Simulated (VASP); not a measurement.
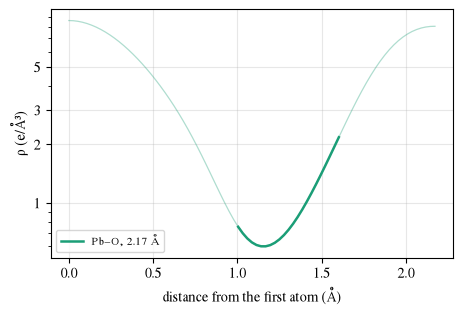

Figure. PbO2. Valence charge density (pseudo) along straight lines between neighbouring atoms. Thin, pale parts lie inside the atomic spheres.

Space group P4₂/mnm; a structure from a database of computed crystals, not necessarily the ambient phase; computed pressure about 4 GPa in this cell.

Computed with VASP Kohn-Sham DFT of a periodic cell, PBE with TS-HI, VASP PAW PBE potentials, recommended in VASP 6.6.1.

Core electrons are frozen (PAW), and the valence fields are smoothed inside the atomic spheres.

```
CELL_PARAMETERS angstrom
4.99496 0.00000 0.00000
0.00000 4.99496 0.00000
0.00000 0.00000 3.40900
ATOMIC_POSITIONS crystal
Pb 0.50000 0.50000 0.50000
Pb 0.00000 0.00000 0.00000
O 0.69257 0.69257 0.00000
O 0.80743 0.19257 0.50000
O 0.19257 0.80743 0.50000
O 0.30743 0.30743 0.00000
```

**What can be read from the curves?**

Pb–O (2.17 Å): ρ at the midpoint is about 0.63 e/Å³.

Timing: the VASP run behind this (6 atoms in its input) took 6.5 min of wall time on one MPI rank of AMD EPYC 7571. Command: `mpirun -np 1 vasp_std > vasp.out`. The host was shared, so the time is rough.
